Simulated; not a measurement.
# Nb (Im-3m): phonon-mediated transition temperature

Aim: the phonon-mediated transition temperature of Nb (Im-3m) at ambient pressure, over a range of μ*. The cell shown first is a relaxed one, from steps not shown here.

Method: DFT PBE, scalar-relativistic, plane waves, PseudoDojo norm-conserving pseudopotentials, in the first sound run; inputs show where later runs differ.

The experiments to compare with:

“Assembling the puzzle of superconducting elements: A Review” (2005, arxiv:cond-mat/0410302) quotes from earlier work for Nb (bulk crystal): superconducting transition temperature (bulk, normal pressure) 9.25 K.

## Step 1: The cell after earlier relaxation steps

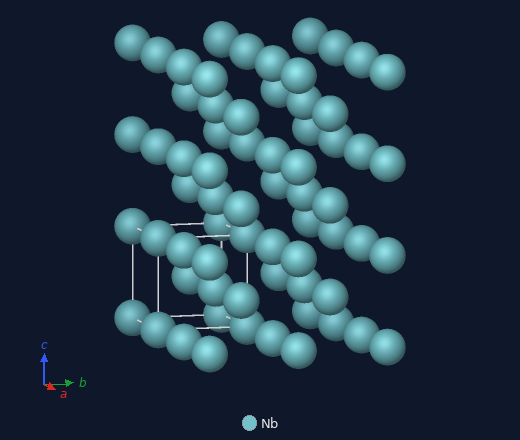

Start, viewed slightly off an axis; niobium teal. 3×2×3 cells are drawn. This picture shows the conventional cell, with its axes. Some periodic images of atoms are drawn too.

## Step 2: Electron–phonon run: PseudoDojo files

The run that gives the couplings also evaluates McMillan's and Allen and Dynes's formulas and, where asked, the Eliashberg equations, over a range of μ*.

input.yaml reads:

```yaml
crystal:
  lattice:
    - [-1.6548063835, 1.6548063835, 1.6548063835]
    - [1.6548063835, -1.6548063835, 1.6548063835]
    - [1.6548063835, 1.6548063835, -1.6548063835]
  atoms:
    - { symbol: Nb, position: [0.0, 0.0, 0.0] }
kpoints:
  mp_grid: { grid: [9, 9, 9] }
hamiltonian:
  xc: pbe
  pseudopotentials: { kind: nc, accuracy: standard }
scf:
  occupations: { method: methfessel_paxton, width: 0.2 }
output:
  eigenvalues: true
phonons:
  method: dfpt
  qmesh: [3, 3, 3]
  temperatures: { t_max: 1000, t_step: 50 }
  qpath:
    path:
      - [[0.0, 0.0, 0.0], [0.5, -0.5, 0.5], [0.0, 0.0, 0.5], [0.0, 0.0, 0.0], [0.25, 0.25, 0.25], [0.5, -0.5, 0.5]]
      - [[0.25, 0.25, 0.25], [0.0, 0.0, 0.5]]
    npoints: 10
  electrical_resistivity:
    mesh: [16, 16, 16]
    temperatures: [20.0, 50.0, 80.0, 100.0, 150.0, 200.0, 273.0, 300.0, 400.0, 500.0, 600.0, 800.0]
  superconductivity: { mesh: [16, 16, 16], eliashberg_equations: false }
```

Started as:

```sh
$ dft run input.yaml --threads 4 --pin off --max-ram 10240MiB --backend cpu --events-out ev --progress --plain --runs-dir out
```

Numbers of over 12 decimals in the logs are rounded to 6 here.

The log of the run:

```text
Engine: dft, x86_64-unknown-linux-gnu
Pseudopotentials: kind: nc
Pseudopotential: Nb, nc, valence charge 13, recommended cutoff 1115.666836 eV (normal), Nb.nc.paw (PseudoDojo's, or run here from an input of PseudoDojo's; its table is named by hamiltonian.pseudopotentials.accuracy)
Functional definition: PBE
  parameter kappa = 0.804
  parameter beta = 0.066725
  exchange = pbe_x(kappa = kappa, mu = beta*pi^2/3)
  correlation = pbe_c(beta = beta)
Crystal: 1 atoms, lattice volume = 18.126 Å³
Basis set: ecut = 1115.666836 eV, 1505 PW (Γ), exchange–correlation on 64×64×64 points (8 copies of the dense FFT grid, shifted against one another)
Bands: 11, of which v1, the nominal top of the filled ones, is band 7 counted from 1 (6 counted from 0)
Symmetry: 48 space group operations
k-points: 35 of 729
Non-local potential: Nb, projectors of the file, l = 0: 2, l = 1: 2, l = 2: 2
Initial density: superposition of atomic densities (chi_scale 0.1, normalization cell)
Initial wavefunctions: pseudopotential atomic-orbital guess
Functional: x = pbe(κ = 0.804, μ = 0.219515), c = pbe(β = 0.066725)
SCF iter   1: F=—  HF=-1695.335292 eV  |F-HF|=—  |Δ(HF+E_count)|=         —  Δρ=7.73e-2  dr2=1.20e0  ethr=3.10e-3  ⟨swp⟩=5.9  Hψ=2746  notcnv=0
preconditioner: auto → none  [metal: Δε(μ)=0.082 eV  Ē_g=7.866 eV  σ=0.200 eV  W_gap=0.34  n_scr=0 (ndim 8)  ℏωp=19.5 eV  f_vac=0.000  D(μ)=1.18/eV (n_scr^D=12)]
SCF iter   2: F=—  HF=-1694.905694 eV  |F-HF|=—  |Δ(HF+E_count)|=   4.30e-1  S|Δr|=    0.00e0  Δρ=2.43e-2  dr2=5.16e-2  ethr=3.10e-3  ⟨swp⟩=3.7  Hψ=1138  notcnv=0  defer=6
SCF iter   3: F=—  HF=-1694.899115 eV  |F-HF|=—  |Δ(HF+E_count)|=   6.58e-3  S|Δr|=    0.00e0  Δρ=8.52e-3  dr2=4.53e-3  ethr=3.97e-4  ⟨swp⟩=1.5  Hψ=425  notcnv=0  defer=6
SCF iter   4: F=—  HF=-1694.899227 eV  |F-HF|=—  |Δ(HF+E_count)|=   1.12e-4  S|Δr|=    0.00e0  Δρ=4.46e-4  dr2=9.41e-6  ethr=3.48e-5  ⟨swp⟩=1.4  Hψ=419  notcnv=0  defer=6
SCF iter   5: F=—  HF=-1694.899242 eV  |F-HF|=—  |Δ(HF+E_count)|=   1.54e-5  S|Δr|=    0.00e0  Δρ=4.93e-5  dr2=7.48e-8  ethr=7.24e-8  ⟨swp⟩=2.9  Hψ=727  notcnv=0  defer=6
SCF iter   6: F=—  HF=-1694.899243 eV  |F-HF|=—  |Δ(HF+E_count)|=   7.13e-7  S|Δr|=    0.00e0  Δρ=3.31e-6  dr2=9.21e-10  ethr=5.75e-10  ⟨swp⟩=2.5  Hψ=605  notcnv=0  defer=6
SCF iter   7: F=-1694.899243 eV  HF=-1694.899243 eV  |F-HF|=6.82e-13  |Δ(HF+E_count)|=  1.77e-10  S|Δr|=    0.00e0  Δρ=1.29e-7  dr2=1.00e-12  ethr=1.00e-12  ⟨swp⟩=8.8  Hψ=2963  notcnv=0
SCF 1 converged in 7 iterations: F = -1694.899243 eV  dr2 = 1.00e-12
NSCF: frozen V_eff on 35 k-points
WARN: eigensolver did not converge in 16 slots of this pass, the one above among them; of largest residual over every band (k=13): 1 band(s) unlocked (lowest unlocked band 10, counted from 0; max residual 1.14e-2 eV among the unlocked bands, 1.14e-2 eV over every band); of lowest unlocked band (k=1): band 10
NSCF: frozen V_eff on 75 k-points
DFPT response loops at q = (0, 0, 0) (fractional): preconditioner auto → Kerker (q_TF=auto, 2.581 Å⁻¹) (partly filled bands, converged f_vac=0.000); β = 1.00, the filter's whole step (`scf.mixing.beta` (0.50) is not read by the response loops under this deck's `scf.mixing.preconditioner`; to damp them name `kerker` or `kerker_dos`, under which they read `scf.mixing.beta`, and type it under 1.00, their step now; both keys bind the ground state too); Broyden in place of MSR1
NSCF: frozen V_eff on 810 k-points
DFPT response loops at q = (0, 0, 0.333333) (fractional): mixed as the last ones told, above
NSCF: frozen V_eff on 810 k-points
DFPT response loops at q = (0, 0.333333, 0.333333) (fractional): mixed as the last ones told, above
NSCF: frozen V_eff on 450 k-points
DFPT response loops at q = (0.333333, 0.333333, -0.333333) (fractional): mixed as the last ones told, above
SCF iter   1: F=—  HF=-1695.335292 eV  |F-HF|=—  |Δ(HF+E_count)|=         —  Δρ=7.73e-2  dr2=1.20e0  ethr=3.10e-3  ⟨swp⟩=5.9  Hψ=2746  notcnv=0
SCF iter   2: F=—  HF=-1694.905694 eV  |F-HF|=—  |Δ(HF+E_count)|=   4.30e-1  S|Δr|=    0.00e0  Δρ=2.43e-2  dr2=5.16e-2  ethr=3.10e-3  ⟨swp⟩=3.7  Hψ=1138  notcnv=0  defer=6
SCF iter   3: F=—  HF=-1694.899115 eV  |F-HF|=—  |Δ(HF+E_count)|=   6.58e-3  S|Δr|=    0.00e0  Δρ=8.52e-3  dr2=4.53e-3  ethr=3.97e-4  ⟨swp⟩=1.5  Hψ=425  notcnv=0  defer=6
SCF iter   4: F=—  HF=-1694.899227 eV  |F-HF|=—  |Δ(HF+E_count)|=   1.12e-4  S|Δr|=    0.00e0  Δρ=4.46e-4  dr2=9.41e-6  ethr=3.48e-5  ⟨swp⟩=1.4  Hψ=419  notcnv=0  defer=6
SCF iter   5: F=—  HF=-1694.899242 eV  |F-HF|=—  |Δ(HF+E_count)|=   1.54e-5  S|Δr|=    0.00e0  Δρ=4.93e-5  dr2=7.48e-8  ethr=7.24e-8  ⟨swp⟩=2.9  Hψ=727  notcnv=0  defer=6
SCF iter   6: F=—  HF=-1694.899243 eV  |F-HF|=—  |Δ(HF+E_count)|=   7.13e-7  S|Δr|=    0.00e0  Δρ=3.31e-6  dr2=9.21e-10  ethr=5.75e-10  ⟨swp⟩=2.5  Hψ=605  notcnv=0  defer=6
SCF iter   7: F=-1694.899243 eV  HF=-1694.899243 eV  |F-HF|=4.55e-13  |Δ(HF+E_count)|=  1.77e-10  S|Δr|=    0.00e0  Δρ=1.28e-7  dr2=9.83e-13  ethr=1.00e-12  ⟨swp⟩=2.9  Hψ=1473  notcnv=0
SCF 2 converged in 7 iterations: F = -1694.899243 eV  dr2 = 9.83e-13
NSCF: frozen V_eff on 35 k-points
NSCF: frozen V_eff on 72 k-points
[...]
SCF converged after 7 iterations
Stability not checked: this state was not tested for a lower state beside it, because cold or Methfessel-Paxton smearing, or corrected tetrahedra, fill the levels in a way that the test cannot read (fill_not_monotonic; see scf.lower_state_search)
Free energy (F): -1694.899243 eV
Harris-Foulkes:  -1694.899243 eV  (|F-HF|=6.82e-13)
Internal energy: -1694.897566 eV  (E = F + TS)
E sigma→0 (E₀):  -1694.898824 eV
Entropy (-TS):   -0.001677 eV (-1.677 meV/atom)
Fermi energy:    17.854995 eV
--- Per-component energies (eV) ---
  E_band       = -66.434227
  E_kinetic    = 494.528105
  E_local      = -910.844442  (includes V_loc(G=0)·N_el)
  E_nonlocal   = 211.045552
  E_hartree    = 203.865569
  E_xc         = -355.538168
  E_vxc        = -268.894569  (∫ρ·V_xc dr)
  E_ewald      = -1337.954181
  E_smearing   = -0.001677  (= −TS)
  E_closure    = 0.000000  (closes the sum)
  Σ components = -1694.899243   (vs F -1694.899243, Δ=0.00e0)
--- Band table (eV; the first three rows and the last of 35) ---
  k-point 0: bands = [... 3 lower, -11.8245, 11.9556, 18.2249, 18.2249, 18.2249, 21.1096, 21.1096, 32.1350]
  k-point 1: bands = [... 3 lower, -11.8259, 12.4461, 17.9296, 18.1315, 18.7060, 20.7252, 21.1173, 32.4954]
  k-point 2: bands = [... 3 lower, -11.8294, 13.6058, 17.2711, 17.7859, 20.0730, 20.5346, 21.2130, 32.5232]
  k-point 34: bands = [... 3 lower, -12.7077, 14.3022, 14.3799, 22.5909, 22.5909, 23.1895, 26.2603, 28.0050]
[...]
200.00      1.1506e1             yes      1.1506e1      1.1506e1      1.1506e1        1.1845e1          1.1884e1
    273.00      1.6274e1             yes      1.6274e1      1.6274e1      1.6274e1        1.6749e1          1.6815e1
    300.00      1.8013e1             yes      1.8013e1      1.8013e1      1.8013e1        1.8550e1          1.8614e1
    400.00      2.4401e1             yes      2.4401e1      2.4401e1      2.4401e1        2.5212e1          2.5218e1
    500.00      3.0729e1             yes      3.0729e1      3.0729e1      3.0729e1        3.1884e1          3.1758e1
    600.00      3.6996e1             yes      3.6996e1      3.6996e1      3.6996e1        3.8570e1          3.8232e1
    800.00      4.9300e1             yes      4.9300e1      4.9300e1      4.9300e1        5.1964e1          5.0946e1
  mean free path at 20 K (of a tensor a third of its trace): 1654 nm by what each carries, 665 by the Fermi surface alone
  mean free path at 50 K (of a tensor a third of its trace): 50.1 nm by what each carries, 36.3 by the Fermi surface alone
  Hall coefficient in a weak field at 50 K (a third of the trace): 6.579e-11 m³/C (as a tensor it moves by 28.9 % between the two finest meshes); by each state's relaxation time: 6.781e-11 m³/C; by a constant relaxation time: 7.547e-11 m³/C
  mean free path at 80 K (of a tensor a third of its trace): 15.8 nm by what each carries, 12.8 by the Fermi surface alone
  Hall coefficient in a weak field at 80 K (a third of the trace): 7.555e-11 m³/C (as a tensor it moves by 23.4 % between the two finest meshes); by each state's relaxation time: 7.837e-11 m³/C; by a constant relaxation time: 7.547e-11 m³/C
  mean free path at 100 K (of a tensor a third of its trace): 10.4 nm by what each carries, 8.69 by the Fermi surface alone
  Hall coefficient in a weak field at 100 K (a third of the trace): 7.734e-11 m³/C (as a tensor it moves by 22.5 % between the two finest meshes); by each state's relaxation time: 7.983e-11 m³/C; by a constant relaxation time: 7.547e-11 m³/C
  mean free path at 150 K (of a tensor a third of its trace): 5.72 nm by what each carries, 4.90 by the Fermi surface alone
  Hall coefficient in a weak field at 150 K (a third of the trace): 7.898e-11 m³/C (as a tensor it moves by 21.7 % between the two finest meshes); by each state's relaxation time: 8.100e-11 m³/C; by a constant relaxation time: 7.547e-11 m³/C
  mean free path at 200 K (of a tensor a third of its trace): 4.01 nm by what each carries, 3.47 by the Fermi surface alone
  Hall coefficient in a weak field at 200 K (a third of the trace): 7.975e-11 m³/C (as a tensor it moves by 21.1 % between the two finest meshes); by each state's relaxation time: 8.162e-11 m³/C; by a constant relaxation time: 7.548e-11 m³/C
  mean free path at 273 K (of a tensor a third of its trace): 2.84 nm by what each carries, 2.45 by the Fermi surface alone
  Hall coefficient in a weak field at 273 K (a third of the trace): 8.062e-11 m³/C (as a tensor it moves by 20.3 % between the two finest meshes); by each state's relaxation time: 8.244e-11 m³/C; by a constant relaxation time: 7.547e-11 m³/C
  mean free path at 300 K (of a tensor a third of its trace): 2.56 nm by what each carries, 2.21 by the Fermi surface alone
  Hall coefficient in a weak field at 300 K (a third of the trace): 8.093e-11 m³/C (as a tensor it moves by 20.0 % between the two finest meshes); by each state's relaxation time: 8.275e-11 m³/C; by a constant relaxation time: 7.547e-11 m³/C
  mean free path at 400 K (of a tensor a third of its trace): 1.90 nm by what each carries, 1.63 by the Fermi surface alone
  Hall coefficient in a weak field at 400 K (a third of the trace): 8.221e-11 m³/C (as a tensor it moves by 18.9 % between the two finest meshes); by each state's relaxation time: 8.404e-11 m³/C; by a constant relaxation time: 7.543e-11 m³/C
  mean free path at 500 K (of a tensor a third of its trace): 1.53 nm by what each carries, 1.30 by the Fermi surface alone
  Hall coefficient in a weak field at 500 K (a third of the trace): 8.372e-11 m³/C (as a tensor it moves by 18.1 % between the two finest meshes); by each state's relaxation time: 8.557e-11 m³/C; by a constant relaxation time: 7.539e-11 m³/C
  mean free path at 600 K (of a tensor a third of its trace): 1.28 nm by what each carries, 1.08 by the Fermi surface alone
  Hall coefficient in a weak field at 600 K (a third of the trace): 8.553e-11 m³/C (as a tensor it moves by 17.6 % between the two finest meshes); by each state's relaxation time: 8.742e-11 m³/C; by a constant relaxation time: 7.536e-11 m³/C
  mean free path at 800 K (of a tensor a third of its trace): 0.993 nm by what each carries, 0.809 by the Fermi surface alone
  Hall coefficient in a weak field at 800 K (a third of the trace): 9.004e-11 m³/C (as a tensor it moves by 17.3 % between the two finest meshes); by each state's relaxation time: 9.199e-11 m³/C; by a constant relaxation time: 7.538e-11 m³/C
  the resistivity times a path that all electrons share, by the Fermi surface of the deck's mesh alone (a third of the trace): 3.989e-16 Ω·m²
  not converged in the mesh (λ; λ_tr; the resistivity at 20 K by 19.68 %; the resistivity at 50 K by 3.34 %): between neighbouring meshes, the two finest first, λ moves by 16.17 % and 33.39 %, λ_tr by 15.07 % and 8.85 % and the resistivity by up to 19.68 % and 131.28 %; an estimate, no bound, puts it up to 8.4e-7 % above the Boltzmann equation's exact value after up to 7 iterations (at most 30 are made, fewer where the estimate is under 1.0e-6 % of each spin channel's own resistivity)
  vibrations of 27 cells: unjudged by the run; compare a larger repeat
  the changes of the potential over all sites missed a rigid shift's by 0.00 % (the site terms' by 0.00 %)
  at the force constants' own smearing the fine mesh and the k-points of their solves give squared frequencies that differ by 31.5 % of the larger at the most, at (0, 0.3333, 0.3333)
--- Superconductivity: potentials and phonons of a 3×3×3 supercell ---
  pairing by harmonic phonons, in the closed forms alone; spin fluctuations are left out, and so is spin–orbit coupling
           mesh         λ    ħω_log (meV)  μ* declared at (meV)
       16×16×16    1.3852          12.708               15.650
          8×8×8    1.1612          12.451               15.536
          4×4×4    0.7735          15.725               16.824
  λ by the species' shares of the modes' patterns: Nb 1.3852
  transition temperature on the deck's mesh (K), isotropic and anisotropic, restricted to the Fermi surface (FSR) and over the full bandwidth (FBW), and the last with the density of states resolved in a narrower window:
        μ*   McMillan   Allen–Dynes      iso. FSR      iso. FBW    aniso. FSR    aniso. FBW  narrow window
      0.08     16.530        18.565             -             -             -             -              -
      0.10     15.533        17.268             -             -             -             -              -
      0.12     14.538        16.020             -             -             -             -              -
      0.13     14.043        15.412             -             -             -             -              -
      0.14     13.548        14.814             -             -             -             -              -
      0.16     12.565        13.647             -             -             -             -              -
      0.20     10.629        11.416             -             -             -             -              -
  not judged without the Eliashberg equations: between neighbouring meshes, the two finest first, λ moves by 16.17 % and 33.39 %
  vibrations of 27 cells: unjudged by the run; compare a larger repeat
  the changes of the potential over all sites missed a rigid shift's by 0.00 % (the site terms' by 0.00 %)
  at the force constants' own smearing the fine mesh and the k-points of their solves give squared frequencies that differ by 31.5 % of the larger at the most, at (0, 0.3333, 0.3333)
```

It took 58 s on 4 threads of Intel Xeon Platinum 8488C (Sapphire Rapids), shared host; peak memory 1.7 GiB.

Numbers from this step:

```yaml
volume_per_atom: 18.13 Å³
metallic_on_mesh: yes
gap_on_the_k_mesh: 0 eV
zero_point_energy: 0.02754 eV/cell
share_of_imaginary_modes_in_the_plain_interpolation_between_solved_wavevectors: 0
highest_frequency_solved_or_plainly_interpolated: 207.8 cm⁻¹
debye_temperature_second_moment: 282 K
resistivity_at_300_k: 18.01 μΩ cm
coupling_constant_lambda: 1.385
density_of_states_at_the_fermi_level: 0.7485 states/eV a spin and cell
log_mean_phonon_energy_omega_log: 12.71 meV
transport_coupling_constant_lambda_tr: 1.292, 1.292, 1.292 (xx, yy, zz)
drude_plasma_energy: 9.06, 9.06, 9.06 eV (xx, yy, zz)
resistivity_times_mean_free_path: 3.989, 3.989, 3.989 × 10⁻¹⁶ Ω m² (xx, yy, zz)
second_moment_phonon_energy_omega: 15.65 meV
coupling_lambda_by_branch: 0.68, 0.391, 0.314 (branches by rank of frequency)
```

Transition temperatures:

```csv
μ*,McMillan Tc (K),Allen–Dynes Tc (K)
0.08,16.5,18.6
0.1,15.5,17.3
0.12,14.5,16
0.13,14,15.4
0.14,13.5,14.8
0.16,12.6,13.6
0.2,10.6,11.4
```

(Part 1 of 2 ends here.)

[Logs are printed without paths, hosts, clocks, repeated set-up lines and the standing remarks that a program may print on its own settings, such as how far it seeks lower states.]

[Hosts, paths, dates, database ids (printed as entryN), source tags and the programs' standing remarks are cut or masked in the printed files.]
